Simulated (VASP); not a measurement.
# Co3SiSb2: accuracy against cost in the PAW data sets and plane-wave cutoff, part 2 of 5

A convergence test on Co3SiSb2: the PAW data sets and plane-wave cutoff. The atoms are off their equilibrium sites, so that forces can be compared too. The series runs use LDA, on a cell relaxed with PBE. The cell is invented: it takes the structure of a Materials Project entry for Y2Co3Si (space group 166 there), with some of its atoms replaced by other elements, volume scaled by an estimate. It may not be a known or stable phase. Left out of this account: 1 further run (self-consistent run: it ended just at its time limit, and its output was not read).

VASP 6.6.1, plane waves and PAW; the level of theory is named at each step.

Still holding for the runs below: The k-mesh is coarse for a metal.

So far: The structure; Relaxation of the start cell.

## Step 2: Relaxation of the start cell (continued)

Level of this step: PBE, spin-polarised from a ferromagnetic start; plane waves and PAW (Sb, Co, Si); invented cell (VASP).

Relaxation path:

| step | energy less that of the first step (eV) | largest force (eV/Å) | pressure (GPa) | volume (Å³) |
| --- | --- | --- | --- | --- |
| 1 | 0.0000 | 0.6655 | 33.42 | 74.91 |
| 2 | 0.0382 | 0.3044 | -17.38 | 106.84 |
| 3 | -1.1828 | 0.3536 | -0.92 | 88.57 |
| 4 | -1.1841 | 0.3575 | -0.27 | 88.17 |
| 5 | -1.1840 | 0.3606 | 0.17 | 87.89 |
| 6 | -1.2157 | 0.3411 | 0.31 | 88.01 |
| 7 | -1.2236 | 0.3095 | 0.41 | 88.10 |
| 8 | -1.2318 | 0.0670 | -0.26 | 88.63 |
| 9 | -1.2320 | 0.0336 | -0.27 | 88.71 |
| 10 | -1.2320 | 0.0219 | -0.36 | 88.74 |
| 11 | -1.2320 | 0.0273 | -0.44 | 88.73 |
| 12 | -1.2320 | 0.0331 | 0.44 | 88.24 |
| 13 | -1.2323 | 0.0022 | 0.00 | 88.49 |

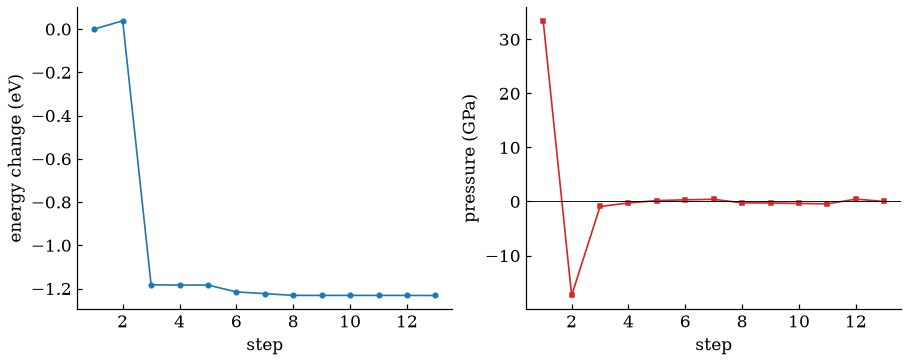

Energy and pressure along the relaxation.

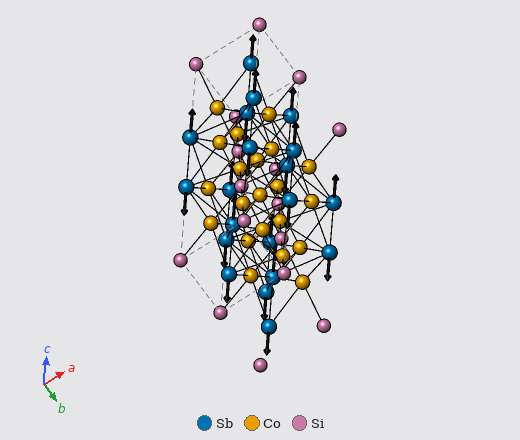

Displacements in the relaxation, exaggerated, measured against the changing cell; the longest in the cell stands for 0.07 Å. Bonds to atoms that aren't drawn are left out. 1×2×1 conventional cells are drawn. Some periodic images of atoms are drawn too.

| conventional cell, symmetrised | before | after | change |
| --- | --- | --- | --- |
| a (Å) | 4.904 | 5.240 | +6.9 % |
| b (Å) | 4.904 | 5.240 | +6.9 % |
| c (Å) | 10.791 | 11.164 | +3.5 % |
| volume (Å³/atom) | 12.49 | 14.75 | +18.1 % |

The atoms that moved most (Å, as changes of fractional coordinates times the final cell):

| atom | dx | dy | dz | length |
| --- | --- | --- | --- | --- |
| Sb2 | 0.000 | 0.000 | -0.070 | 0.070 |
| Sb1 | 0.000 | 0.000 | 0.070 | 0.070 |

Final coordinates:

```xyz
6
Lattice="2.6200 1.5126 3.7213 -2.6200 1.5126 3.7213 0.0000 -3.0253 3.7213" Properties=species:S:1:pos:R:3 pbc="T T T"
Sb    0.0000    0.0000    7.0671
Sb    0.0000    0.0000    4.0969
Co   -1.3100    0.7563    1.8607
Co    1.3100    0.7563    1.8607
Co    0.0000   -1.5126    1.8607
Si    0.0000    0.0000    0.0000
```

Numbers from this step:

- electrons: 41
- bands: 27
- irreducible k-points: 32
- symmetry operations: 12
- free energy (TOTEN): -34.00 eV
- energy at zero smearing: -33.98 eV
- Fermi energy: 11.15 eV
- pressure: 0.002681 GPa
- metallic: yes
- SCF cycles over all ionic steps: 119

The spin moment in the PAW sphere vanishes on all atoms.

It ends with a largest force of 0.002 eV/Å and a pressure of 0.00 GPa.

## Step 3: Second relaxation

A relaxation keeps the plane waves of the cell it began with, so it is repeated from the new cell, on a basis made for it. The mesh changes with the cell too.

INCAR

```
SYSTEM = Co3SiSb2
PREC = Accurate
ENCUT = 400
EDIFF = 1E-06
NELM = 100
ISMEAR = -1
SIGMA = 0.05
LREAL = .FALSE.
ALGO = Normal
GGA = PE
ISPIN = 2
MAGMOM = 0 0 2 2 2 0
LMAXMIX = 4
LORBIT = 11
LWAVE = .FALSE.
LCHARG = .FALSE.
KPAR = 2
IBRION = 2
NSW = 60
ISIF = 3
EDIFFG = -0.01
```

POSCAR

```
Co3SiSb2
1.0
    2.6199700807      1.5126403034      3.7213104570
   -2.6199700807      1.5126403034      3.7213104570
    0.0000000000     -3.0252806067      3.7213104570
Sb Co Si
2 3 1
Direct
    0.6330277382      0.6330277382      0.6330277382
    0.3669722618      0.3669722618      0.3669722618
    0.0000000000      0.5000000000      0.0000000000
    0.5000000000      0.0000000000      0.0000000000
    0.0000000000      0.0000000000      0.5000000000
    0.0000000000      0.0000000000      0.0000000000
```

KPOINTS

```
Automatic mesh
0
Gamma
5 5 5
0 0 0
```

The projector-augmented-wave data sets are Sb, Co and Si (PBE family, release 64).

Launch:

```sh
$ mpirun -np 2 vasp_std
```

The program printed:

```text
[... set-up lines as in an earlier step ...]
 entering main loop
       N       E                     dE             d eps       ncg     rms          rms(c)
DAV:   1     0.232839711478E+03    0.23284E+03   -0.14094E+04  2052   0.127E+03
DAV:   2    -0.206070314359E+02   -0.25345E+03   -0.24607E+03  2058   0.313E+02
DAV:   3    -0.358620483049E+02   -0.15255E+02   -0.14470E+02  2441   0.895E+01
DAV:   4    -0.364956919445E+02   -0.63364E+00   -0.62366E+00  2520   0.169E+01
DAV:   5    -0.365203734456E+02   -0.24682E-01   -0.24635E-01  2566   0.325E+00    0.184E+01
DAV:   6    -0.442678239934E+02   -0.77475E+01   -0.80403E+01  2734   0.118E+02    0.309E+01
DAV:   7    -0.338067141088E+02    0.10461E+02   -0.41691E+01  2507   0.858E+01    0.641E+00
DAV:   8    -0.340043067334E+02   -0.19759E+00   -0.36482E+00  2548   0.109E+01    0.277E+00
DAV:   9    -0.339733211580E+02    0.30986E-01   -0.27493E-01  2707   0.579E+00    0.146E+00
DAV:  10    -0.339812798710E+02   -0.79587E-02   -0.19292E-02  3130   0.119E+00    0.141E+00
DAV:  11    -0.339942379109E+02   -0.12958E-01   -0.24790E-02  3044   0.172E+00    0.969E-01
DAV:  12    -0.340083094784E+02   -0.14072E-01   -0.55285E-02  3133   0.243E+00    0.420E-01
DAV:  13    -0.340095843557E+02   -0.12749E-02   -0.66255E-03  3063   0.689E-01    0.139E-01
DAV:  14    -0.340100349365E+02   -0.45058E-03   -0.96947E-04  2983   0.322E-01    0.119E-01
DAV:  15    -0.340101291742E+02   -0.94238E-04   -0.13817E-04  3107   0.102E-01    0.858E-02
DAV:  16    -0.340102476646E+02   -0.11849E-03   -0.47862E-04  3073   0.227E-01    0.459E-02
DAV:  17    -0.340102520358E+02   -0.43712E-05   -0.32104E-05  2608   0.450E-02    0.235E-02
DAV:  18    -0.340102620143E+02   -0.99785E-05   -0.60683E-05  3041   0.835E-02    0.753E-03
DAV:  19    -0.340102625487E+02   -0.53444E-06   -0.44820E-06  1928   0.163E-02
   1 F= -.34010263E+02 E0= -.33987976E+02  d E =-.340103E+02  mag=    -0.0005
 curvature:   0.00 expect dE= 0.000E+00 dE for cont linesearch  0.000E+00
 trial: gam= 0.00000 g(F)=  0.756E-06 g(S)=  0.196E-03 ort = 0.000E+00 (trialstep = 0.100E+01)
 search vector abs. value=  0.196E-03
 bond charge predicted
       N       E                     dE             d eps       ncg     rms          rms(c)
DAV:   1    -0.340127693868E+02   -0.25074E-02   -0.32047E-02  2173   0.222E+00    0.456E-01
DAV:   2    -0.340201549778E+02   -0.73856E-02   -0.75445E-02  2754   0.349E+00    0.795E-01
DAV:   3    -0.340103018824E+02    0.98531E-02   -0.37898E-02  2716   0.254E+00    0.816E-02
DAV:   4    -0.340103084235E+02   -0.65412E-05   -0.11658E-03  2142   0.184E-01    0.458E-02
DAV:   5    -0.340102832544E+02    0.25169E-04   -0.72152E-05  3007   0.993E-02    0.200E-02
DAV:   6    -0.340102811665E+02    0.20879E-05   -0.41903E-06  2161   0.138E-02    0.111E-02
DAV:   7    -0.340102796046E+02    0.15620E-05   -0.25149E-06  1318   0.157E-02    0.794E-04
DAV:   8    -0.340102795657E+02    0.38853E-07   -0.74252E-07  1077   0.716E-03
   2 F= -.34010280E+02 E0= -.33988133E+02  d E =-.170170E-04  mag=    -0.0000
 trial-energy change:   -0.000017  1 .order   -0.000014   -0.000196    0.000168
 step:   0.5396(harm=  0.5396)  dis= 0.00007  next Energy=   -34.010316 (dE=-0.530E-04)
 bond charge predicted
       N       E                     dE             d eps       ncg     rms          rms(c)
DAV:   1    -0.340108579618E+02   -0.57836E-03   -0.68457E-03  2173   0.103E+00    0.211E-01
DAV:   2    -0.340124407741E+02   -0.15828E-02   -0.16381E-02  2776   0.162E+00    0.368E-01
DAV:   3    -0.340103258529E+02    0.21149E-02   -0.81718E-03  2732   0.117E+00    0.371E-02
DAV:   4    -0.340103227080E+02    0.31449E-05   -0.24048E-04  2133   0.842E-02    0.207E-02
DAV:   5    -0.340103173859E+02    0.53221E-05   -0.15676E-05  2879   0.459E-02    0.866E-03
DAV:   6    -0.340103170998E+02    0.28616E-06   -0.85877E-07  1116   0.702E-03
   3 F= -.34010317E+02 E0= -.33988108E+02  d E =-.545511E-04  mag=    -0.0000
 curvature:  -0.27 expect dE=-0.213E-04 dE for cont linesearch -0.195E-04
 trial: gam= 0.00000 g(F)=  0.101E-05 g(S)=  0.779E-04 ort =-0.119E-03 (trialstep = 0.908E+00)
 search vector abs. value=  0.789E-04
 reached required accuracy - stopping structural energy minimisation
```

It took 55 s on 2 MPI ranks of Intel Xeon 6975P-C (Granite Rapids), shared host; peak memory 0.45 GiB; 1.8 min of CPU time.

OUTCAR, selected parts (step 3):

```text
  LATTYP: Found a trigonal (rhomboedric) cell.
 ALAT       =     4.7958810899
 COS(alpha) =     0.4031216228

The static configuration has the point symmetry D_3d.

 Found     19 irreducible k-points:

   k-points           NKPTS =     19   k-points in BZ     NKDIM =     19   number of bands    NBANDS=     27

   dimension x,y,z NGX =    32 NGY =   32 NGZ =   32
   dimension x,y,z NGXF=    64 NGYF=   64 NGZF=   64

   ENCUT  =  400.0 eV  29.40 Ry    5.42 a.u.   7.82  7.82  7.82*2*pi/ulx,y,z

   NELECT =      41.0000    total number of electrons

 E-fermi :  11.1603

 spin component 1
 k-point     1 :       0.0000    0.0000    0.0000
  band No.  band energies     occupation
    ...
     17      10.5235      1.00000
     18      10.6311      0.99997
     19      10.6880      0.99992
     20      10.6880      0.99992
     21      11.0993      0.77185
     22      11.5359      0.00055
     23      12.0842      0.00000
     24      12.0842      0.00000
     25      12.6694      0.00000
     26      12.6694      0.00000
    ...

 k-point     2 :       0.2000   -0.0000    0.0000
  band No.  band energies     occupation
    ...
     18      10.6065      0.99998
     19      10.6933      0.99991
     20      10.8441      0.99821
     21      11.1088      0.73682
     22      11.1253      0.66820
     23      11.7820      0.00000
     24      11.8774      0.00000
     25      12.7378      0.00000
     26      13.0031      0.00000
     27      14.1918      0.00000

 k-point     3 :       0.4000   -0.0000    0.0000
  band No.  band energies     occupation
    ...
     17      10.5523      0.99999
     18      10.6809      0.99993
     19      10.7781      0.99952
     20      10.7915      0.99937
     21      10.9450      0.98670
     22      11.4807      0.00164
     23      11.8320      0.00000
     24      12.1397      0.00000
     25      13.2296      0.00000
     26      13.4904      0.00000
    ...

 k-point     4 :       0.2000    0.2000    0.0000
  band No.  band energies     occupation
    ...
     17      10.4070      1.00000
     18      10.5515      0.99999
     19      10.6324      0.99997
     20      10.8014      0.99924
     21      10.9621      0.98138
     22      11.3268      0.03455
     23      11.9119      0.00000
     24      11.9523      0.00000
     25      13.4674      0.00000
     26      13.9620      0.00000
    ...

  Total        0.0573641      0.0573641      0.0557093      0.0000000      0.0000000     -0.0000000
  in kB        1.0398445      1.0398444      1.0098483      0.0000000      0.0000000     -0.0000000
  external PRESSURE =       1.0298457 kB  Pullay stress =       0.0000000 kB

  energy-cutoff  :      400.00
  volume of cell :       88.39
      direct lattice vectors                 reciprocal lattice vectors
     2.619130850  1.512155774  3.719439707     0.190903024  0.110217922  0.089619233
    -2.619130850  1.512155774  3.719439707    -0.190903024  0.110217922  0.089619233
     0.000000000 -3.024311547  3.719439707     0.000000000 -0.220435843  0.089619233

 POSITION                                       TOTAL-FORCE (eV/Angst)
 -----------------------------------------------------------------------------------
      0.00000      0.00000      7.06345        -0.000000     -0.000000     -0.003241
      0.00000      0.00000      4.09487         0.000000      0.000000      0.003241
     -1.30957      0.75608      1.85972        -0.000000      0.000000     -0.000000
      1.30957      0.75608      1.85972         0.000000     -0.000000     -0.000000
      0.00000     -1.51216      1.85972        -0.000000     -0.000000     -0.000000
      0.00000     -0.00000      0.00000         0.000000      0.000000     -0.000000
 -----------------------------------------------------------------------------------
    total drift:                               -0.000000      0.000000     -0.000000

  FREE ENERGIE OF THE ION-ELECTRON SYSTEM (eV)
  ---------------------------------------------------
  free  energy   TOTEN  =       -34.0103170998 eV

  energy  without entropy=      -33.9658990279  energy(sigma->0) =      -33.98810806

 total charge
# of ion       s       p       d       tot
------------------------------------------
    1        1.204   1.093   0.095   2.393
    2        1.204   1.093   0.095   2.393
    3        0.398   0.415   7.469   8.282
    4        0.398   0.415   7.469   8.282
    5        0.398   0.415   7.469   8.282
    6        0.761   0.849   0.000   1.609
--------------------------------------------------
tot          4.364   4.280  22.597  31.241

 magnetization (x)
# of ion       s       p       d       tot
------------------------------------------
    1       -0.000   0.000   0.000  -0.000
    2       -0.000   0.000   0.000  -0.000
    3       -0.000  -0.000  -0.000  -0.000
    4       -0.000  -0.000  -0.000  -0.000
    5       -0.000  -0.000  -0.000  -0.000
    6        0.000   0.000   0.000   0.000
--------------------------------------------------
tot         -0.000   0.000  -0.000  -0.000

[... 2 parts as in an earlier step ...]

[... 6 further parts left out ...]
```

CONTCAR:

```
Co3SiSb2
   1.00000000000000
     2.6191308503974668    1.5121557736818907    3.7194397073469792
    -2.6191308503974668    1.5121557736818907    3.7194397073469792
     0.0000000000000000   -3.0243115472638635    3.7194397073469996
  Sb              Co              Si
     2     3     1
Direct
     0.6330212158355518    0.6330212158355518    0.6330212158355518
     0.3669787841644482    0.3669787841644482    0.3669787841644482
     0.0000000000000000    0.5000000000000000    0.0000000000000000
     0.5000000000000000    0.0000000000000000    0.0000000000000000
     0.0000000000000000    0.0000000000000000    0.5000000000000000
     0.0000000000000000    0.0000000000000000    0.0000000000000000
```

Little changed from the start: no atom moved by 0.005 Å and no cell edge by 0.1 %.

Numbers from this step:

| Item | Value |
| --- | --- |
| irreducible k-points | 19 |
| free energy (TOTEN) | -34.01 eV |
| energy at zero smearing | -33.99 eV |
| Fermi energy | 11.16 eV |
| pressure | 0.1030 GPa |
| SCF cycles over all ionic steps | 33 |

It ends with a largest force of 0.003 eV/Å and a pressure of 0.10 GPa. The volume moved by only 0.11 %, so the volume is settled.

(Continued in part 3 of 5.)

[Lines on the potential files, build, host, timing and source positions are cut from VASP's logs without a mark.]

[Logs are printed without paths, hosts, clocks, repeated set-up lines and the standing remarks that a program may print on its own settings, such as how far it seeks lower states.]

[Hosts, paths, dates, database ids (printed as entryN), source tags and the programs' standing remarks are cut or masked in the printed files.]

[A measured line is paired with the nearest computed mode of its activity, which favours agreement.]

[In band tables of VASP the shares of atoms and orbitals are scaled to a sum of 1 inside the atoms' spheres.]
